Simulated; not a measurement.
## TlBi (space group Pm-3m, No. 221): the states at the Fermi level

The calculation's input:

```yaml
crystal:
  lattice:
    - [3.991709, 0.0, 0.0]
    - [0.0, 3.991709, 0.0]
    - [0.0, 0.0, 3.991709]
  atoms:
    - { symbol: Tl, position: [0.0, 0.0, 0.0] }
    - { symbol: Bi, position: [0.5, 0.5, 0.5] }
basis:
  ecutwfc: 420
kpoints:
  mp_grid: { grid: [10, 10, 10] }
hamiltonian:
  xc: pbesol
scf:
  occupations: { method: gaussian, width: 0.05 }
output:
  forces: true
  eigenvalues: true
  eigenstates:
    nscf_kmesh: { grid: [30, 30, 30] }
    top_band: c6
    de_dk: true
    localisation: true
  stress: true
checkpoint:
  write: ck
  compress: false
  write_wavefunctions: false
  write_every: 100000
```

Run with:

```sh
dft run input.yaml --threads 1 --pin off --max-ram 3072MiB --backend cpu --events-out ev --progress --plain --runs-dir out
```

Theory: DFT PBEsol, scalar-relativistic, plane waves, PAW; levels and slopes on a dense k mesh at the converged density. No spin polarisation. Mesh 30×30×30, interpolated with the band slopes. Unrelaxed database geometry. The cell comes from a database of computed structures, not from a measurement.

## 1. The sheets

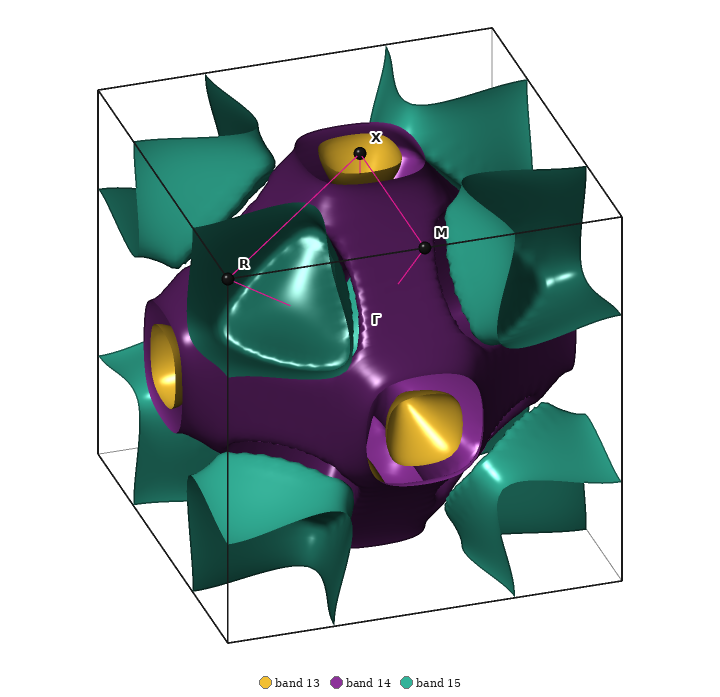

The figure shows the computed Fermi surface of this crystal. Each colour is one band. The brighter face of a sheet looks towards empty states.

Summarise the topology of this Fermi surface.

Answer. Three bands cross the Fermi level; this is a three-dimensional metal.

Band 13: three hole pockets centred at X (each 0.51 % of the zone).
Band 14: an open hole network that joins neighbouring zones in all directions (24 % of the zone).
Band 15: one electron pocket centred at R (25 % of the zone) and one electron pocket centred at Γ (0.66 % of the zone).
A pocket cut by a face of the zone is counted once with the part on the opposite face.

How large are the density of states and the plasma frequency?

Answer. The density of states at the Fermi level is 1.2 states/eV per primitive cell. The intraband plasma frequency is 7.7 eV in all directions.

## 2. Cuts and bands

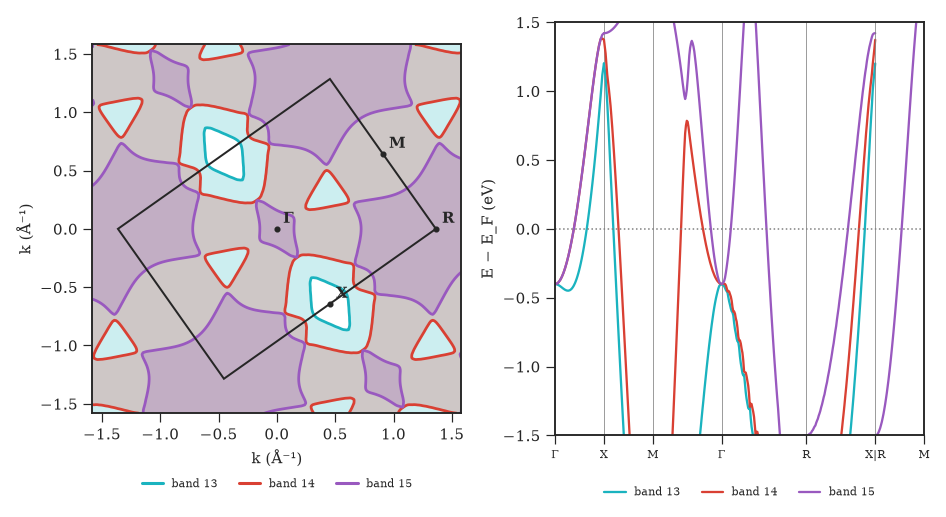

This crystal: cut through the Fermi surface in the plane through Γ, R and M, filled states shaded, and the bands that cross the Fermi level.

For each band, read its level at the labelled points (eV from the Fermi level).

Answer.
| band | Γ | R | M | X |
| --- | --- | --- | --- | --- |
| band 13 | −0.40 | below | below | +1.20 |
| band 14 | −0.40 | below | below | +1.37 |
| band 15 | −0.40 | below | above | +1.42 |

Negative values are filled states; "above" and "below" lie outside the plotted window.

## 3. Weight on the atoms

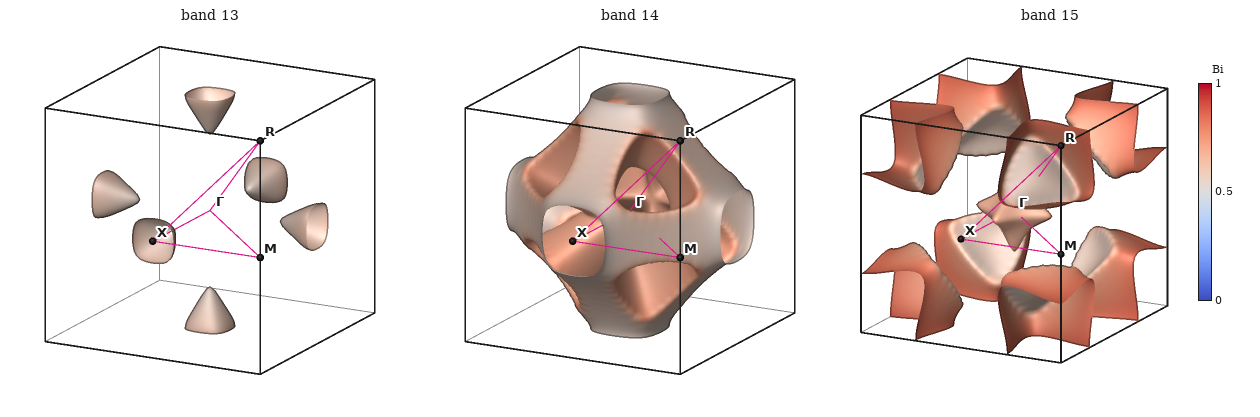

Fermi surface of this crystal, coloured by the weight of the states on Bi (Voronoi cells).

How much Bi character do the sheets have, and what else?

Answer. Band 13: Bi (58 %) and Tl (42 %). Band 14: Bi (66 %) and Tl (34 %). Band 15: Bi (73 %) and Tl (27 %).

Spin-orbit coupling is left out; with Tl and Bi it can split, shift or remove sheets. Necks and pockets thinner than about two mesh steps aren't resolved, so separate pockets may in truth be joined.

Cost: 47 s on 1 thread of Arm Neoverse V1, on a shared host, peak memory 0.71 GiB.
